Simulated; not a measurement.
## HfB2 (P6/mmm): mode 8 E2g against volume, fitted and tested on a withheld row

System: HfB2 (P6/mmm), 2 B and 1 Hf in the cell. From the study “Phonons of HfB2 (P6/mmm) against volume”.

Method: DFT PBEsol, scalar-relativistic, plane waves, PAW; PAW set soft_1. Settings shared by all rows: cutoff 420 eV, 15×15×12 k-mesh. These are harmonic frequencies at zero temperature: anharmonic shifts, linewidths and thermal expansion are left out. Spin-orbit coupling is left out, which can matter for the heavy elements here. The PAW files were made for PBE; the program adapts parts of them to the functional of the run, but their partial waves stay those of PBE, an approximation that was not tested in this session. Only the zone centre was solved, so an instability at another wavevector cannot show here.

Each mode is tracked from rest by its pattern, and modes that stay within 0.3 cm⁻¹ of each other stand once; shape and atoms are relaxed in each cell where symmetry leaves them free; all runs use 15×15×12 k points and Methfessel-Paxton smearing of 0.2 eV.

Computed values, one withheld:

| volume (Å³/atom) | mode 8 E2g (cm⁻¹) |
| --- | --- |
| 8.7583 | ? |
| 8.9529 | 913.8 |
| 9.1475 | 889.3 |
| 9.3421 | 865.7 |
| 9.5368 | 842.8 |
| 9.6341 | 831.6 |
| 9.7314 | 820.7 |
| 9.926 | 799.2 |
| 10.121 | 778.5 |
| 10.315 | 758.4 |

**Question.** Choose a law, fit it, and give the withheld mode 8 E2g (volume = 8.7583 Å³/atom).

**Law.** A mode obeys ln ω = const − γ ln V where its Grüneisen parameter γ is constant; over this range γ drifts, so a cubic in u = ln(V/9.6341) is fitted. In symbols, ln ω = c0 + c1 u + c2 u² + c3 u³, with mode 8 E2g in cm⁻¹.

**Fit.** Least squares on 9 rows gives c0 = 6.72341, c1 = -1.3159, c2 = -0.46548 and c3 = -0.4906.

| volume (Å³/atom) | ln ω | computed | fit | computed − fit |
| --- | --- | --- | --- | --- |
| 8.9529 | 6.8176 | 913.8 | 913.79 | 0.01 |
| 9.1475 | 6.7904 | 889.3 | 889.29 | 0.01 |
| 9.3421 | 6.7635 | 865.7 | 865.65 | 0.05 |
| 9.5368 | 6.7367 | 842.8 | 842.79 | 0.01 |
| 9.6341 | 6.7234 | 831.6 | 831.65 | -0.05 |
| 9.7314 | 6.7102 | 820.7 | 820.68 | 0.02 |
| 9.926 | 6.6836 | 799.2 | 799.27 | -0.07 |
| 10.121 | 6.6574 | 778.5 | 778.48 | 0.02 |
| 10.315 | 6.6312 | 758.4 | 758.41 | -0.01 |

At u = 0 the slope gives γ = −c1 = 1.32, and γ changes by −2 c2 = 0.931 per unit of ln V.

**Prediction.** At volume = 8.7583 Å³/atom, the fit gives ln ω = 6.8450, so the law predicts 939.19 cm⁻¹. The computed value is 939.2 cm⁻¹, within one unit of its last digit of the prediction. The row lies beyond the fitted rows, so this is an extrapolation.

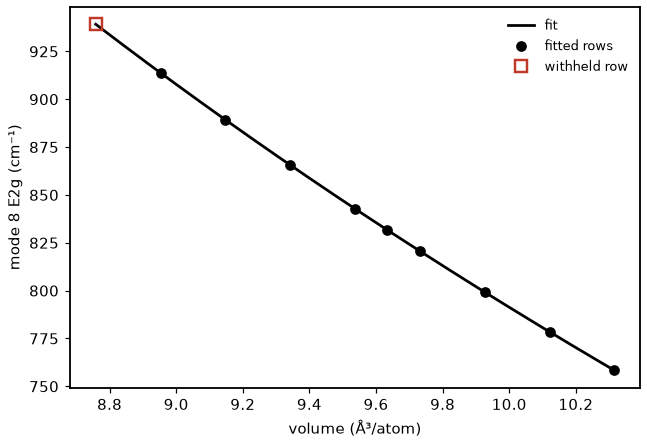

The rows, the fitted law and the withheld row.

Measured cost of this study's runs, whether or not they are used above (PBEsol, HfB2, 3 atoms, k-mesh 15×15×12, cutoff 420 eV), all on 4 threads of Arm Neoverse V1, shared host:

| run | runs | wall time |
| --- | --- | --- |
| cell relaxation | 11 | 6.7 to 9.9 s each |
| DFPT phonons | 10 | 32 to 33 s each |

[Hosts, paths, dates, database ids (printed as entryN), source tags and the programs' standing remarks are cut or masked in the printed files.]
